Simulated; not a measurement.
# Magnetic state of EuFe2P2 from several starts, part 2 of 2

Wanted: the moments of EuFe2P2 and the energy of each order that was tried.

Plane-wave spin-polarised DFT; first run at PBEsol with U = 6 eV on Eu f; each input names its own settings.

So far, largest site moment (μB): step 2 (run 1 (ferro +++)) 6.88; step 3 (start moments [7.0, 2.8, -2.8, 0.0, 0.0] μB, initial order …) 6.88.

## 4. Start 3: antiferro q=(0,1/2,0) +−+−−+ (continued)

Level of this step: PBEsol with U = 6 eV on Eu f; plane-wave spin-polarised DFT, collinear, default PAW files, self-consistent single point.

Site moment by atom:

| atom | site moment (μB) |
| --- | --- |
| Eu1 | 6.86 |
| Eu2 | -6.86 |
| Fe3 | -0.02 |
| Fe4 | 0.02 |
| Fe5 | 0.02 |
| Fe6 | -0.02 |
| P7 | 0.00 |
| P8 | 0.00 |
| P9 | 0.00 |
| P10 | 0.00 |

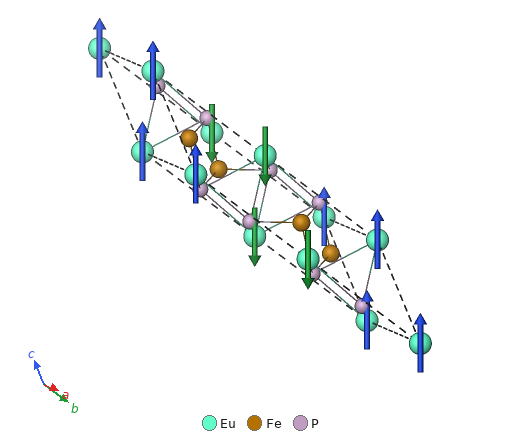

Site moment as arrows, the longest 6.86 μB. Up and down stand for the sign. Arrows give size and sign along the axis of quantisation, drawn up and down the page. The two directions have two colours. Bonds to atoms that aren't drawn are left out. Some periodic images of atoms are drawn too.

The run ends antiferromagnetic, with moments up to 6.86 μB; some typed moments fell under 0.15 μB, 2.01 meV an atom above the first run in free energy.

## 5. Run 4 (antiferro q=(0,1/2,0) +−−++−)

A self-consistent run from these starting moments shows which magnetic state they lead to.

The cell is doubled to 10 atoms to hold this order.

Input file input.yaml:

```yaml
crystal:
  lattice:
    - [-1.8879861626, 1.8879861626, 5.4011464988]
    - [3.7759723252, -3.7759723252, 10.8022929976]
    - [1.8879861626, 1.8879861626, -5.4011464988]
  atoms:
    - { symbol: Eu, position: [0.0, 0.0, 0.0], spin: 7.0 }
    - { symbol: Eu, position: [0.0, 0.5, 0.0], spin: -7.0 }
    - { symbol: Fe, position: [0.75, 0.125, 0.5], spin: -2.8 }
    - { symbol: Fe, position: [0.75, 0.625, 0.5], spin: 2.8 }
    - { symbol: Fe, position: [0.25, 0.375, 0.5], spin: 2.8 }
    - { symbol: Fe, position: [0.25, 0.875, 0.5], spin: -2.8 }
    - { symbol: P, position: [0.65069117, 0.325345585, 0.0] }
    - { symbol: P, position: [0.65069117, 0.825345585, 0.0] }
    - { symbol: P, position: [0.34930883, 0.174654415, 0.0] }
    - { symbol: P, position: [0.34930883, 0.674654415, 0.0] }
magnetization:
  spin_polarized: true
kpoints:
  mp_grid: { grid: [14, 7, 14] }
hamiltonian:
  xc: pbesol
  hubbard:
    sites: [{ species: Eu, l: f, u_eff: 6.0 }]
    projectors: ortho-atomic
scf:
  occupations: { method: fermi_dirac, width: 0.1 }
  lower_state_search: "off"
checkpoint:
  write: ground.run
  compress: false
  write_wavefunctions: false
  write_every: 100000
```

Command:

```
> dft run input.yaml --threads 4 --pin off --max-ram 8192MiB --backend cpu --events-out ev --progress --plain --runs-dir out
```

Numbers of over 12 decimals in the logs are rounded to 6 here.

Log:

```text
[...]
Crystal: 10 atoms, lattice volume = 154.019 Å³
Basis set: ecut = 420 eV, 2999 PW (Γ), FFT grids on a1+a3, a2+2a3, a3
Bands: 86, of which v1, the nominal top of the filled ones, is band 59 counted from 1 (58 counted from 0)
Symmetry: 4 space group operations
[...]
k-points: 372 of 1372
[...]
Starting moments: Σ|m| = 25.2 μB on 6 of 10 sites
[...]
Free energy (F): -38093.513896 eV
[...]
Internal energy: -38093.346338 eV  (E = F + TS)
E sigma→0 (E₀):  -38093.430117 eV
Entropy (-TS):   -0.167558 eV (-16.756 meV/atom)
Fermi energy:    14.542399 eV
[...]
Occupation matrices written to <dir>
[key lines of the parts left out:]
SCF converged after 20 iterations
Magnetization: 0.0000 μB (59.0000 up, 59.0000 down)
```

It took 3.6 min on 4 threads of Arm Neoverse V1, shared host; peak memory 6.4 GiB.

The run ends antiferromagnetic, with moments up to 6.86 μB; some typed moments fell under 0.15 μB, 2.01 meV an atom above the first run in free energy.

## 6. Start 5: antiferro q=(0,1/2,0) +−+−+−

This order needs a doubled cell of 10 atoms.

input.yaml: that of step 5 with these lines changed.

```diff
@@ -8,4 +8,4 @@
     - { symbol: Eu, position: [0.0, 0.5, 0.0], spin: -7.0 }
-    - { symbol: Fe, position: [0.75, 0.125, 0.5], spin: -2.8 }
-    - { symbol: Fe, position: [0.75, 0.625, 0.5], spin: 2.8 }
+    - { symbol: Fe, position: [0.75, 0.125, 0.5], spin: 2.8 }
+    - { symbol: Fe, position: [0.75, 0.625, 0.5], spin: -2.8 }
     - { symbol: Fe, position: [0.25, 0.375, 0.5], spin: 2.8 }
```

Log:

```text
[...]
Crystal: 10 atoms, lattice volume = 154.019 Å³
Basis set: ecut = 420 eV, 2999 PW (Γ), FFT grids on a1+a3, a2+2a3, a3
Bands: 86, of which v1, the nominal top of the filled ones, is band 59 counted from 1 (58 counted from 0)
Symmetry: 2 space group operations
[...]
k-points: 372 of 1372 (time reversal used)
[...]
Free energy (F): -38093.513896 eV
[...]
Internal energy: -38093.346334 eV  (E = F + TS)
E sigma→0 (E₀):  -38093.430115 eV
Entropy (-TS):   -0.167561 eV (-16.756 meV/atom)
Fermi energy:    14.542403 eV
[...]
Occupation matrices written to <dir>
[key lines of the parts left out:]
SCF converged after 23 iterations
Magnetization: 0.0000 μB (59.0000 up, 59.0000 down)
```

It took 5.9 min on 4 threads; peak memory 6.2 GiB.

The run ends antiferromagnetic, with moments up to 6.86 μB; some typed moments fell under 0.15 μB, 2.01 meV an atom above the first run in free energy.

## 7. Ranking

Lowest of the starts tried; no proof of the ground state; magnetic atoms are those with over 0.25 μB in the lowest state with moments; «order kept» is no where a typed moment turned over or fell under 0.15 μB. Ranking, by row:

| typed order | final state | order kept | energy over the lowest (meV an atom) | energy (meV a magnetic atom) | largest moment (μB) | net moment (μB a cell) | atoms |
| --- | --- | --- | --- | --- | --- | --- | --- |
| ferro +++ | ferromagnetic | no | 0 | 0 | 6.877 | 6.957 | 5 |
| ferri ++- | ferromagnetic | no | 0 | 0 | 6.877 | 6.957 | 5 |
| antiferro q=(0,1/2,0) +--++- | antiferromagnetic | no | 2.012 | 10.06 | 6.864 | 0 | 10 |
| antiferro q=(0,1/2,0) +-+--+ | antiferromagnetic | no | 2.012 | 10.06 | 6.864 | 0 | 10 |
| antiferro q=(0,1/2,0) +-+-+- | antiferromagnetic | no | 2.012 | 10.06 | 6.864 | 0 | 10 |

## 8. Summary of results

```yaml
lowest_state_found: ferromagnetic (typed ferro +++)
largest_site_moment_in_that_state: 6.88 μB
net_moment_a_cell_in_that_state: 6.96 μB
next_state: antiferromagnetic, 10.1 meV a magnetic atom higher
```

What this shows: Of the runs that finished, the ferromagnetic state from the start «ferro +++» lies lowest, with moments up to 6.88 μB, 10 meV a magnetic atom below the next, an antiferromagnetic state.

**Limits.** Only free energies at a smearing of 0.1 eV are compared; with states at the Fermi level the differences shift at zero width. Only 2 distinct collinear end states were compared; further patterns, canted and longer-period orders are not in the ranking. The cell is a computed entry of a database, at its computed volume; whether it is the phase that this substance takes at low temperature was not checked, so the results belong to this structure alone. The program's own search for lower states was off in the run that this rests on. The 4f shell is half filled, so it carries no orbital moment to first order.

[Logs and program files are shortened in this print: banners, set-up blocks, solver, clock and traceback lines can be left out without a mark of their own.]

[Logs are printed without paths, hosts, clocks, repeated set-up lines and the standing remarks that a program may print on its own settings, such as how far it seeks lower states.]

[Hosts, paths, dates, database ids (printed as entryN), source tags and the programs' standing remarks are cut or masked in the printed files.]

[Where a cell is said to come from a database of computed structures, the database is the Materials Project.]
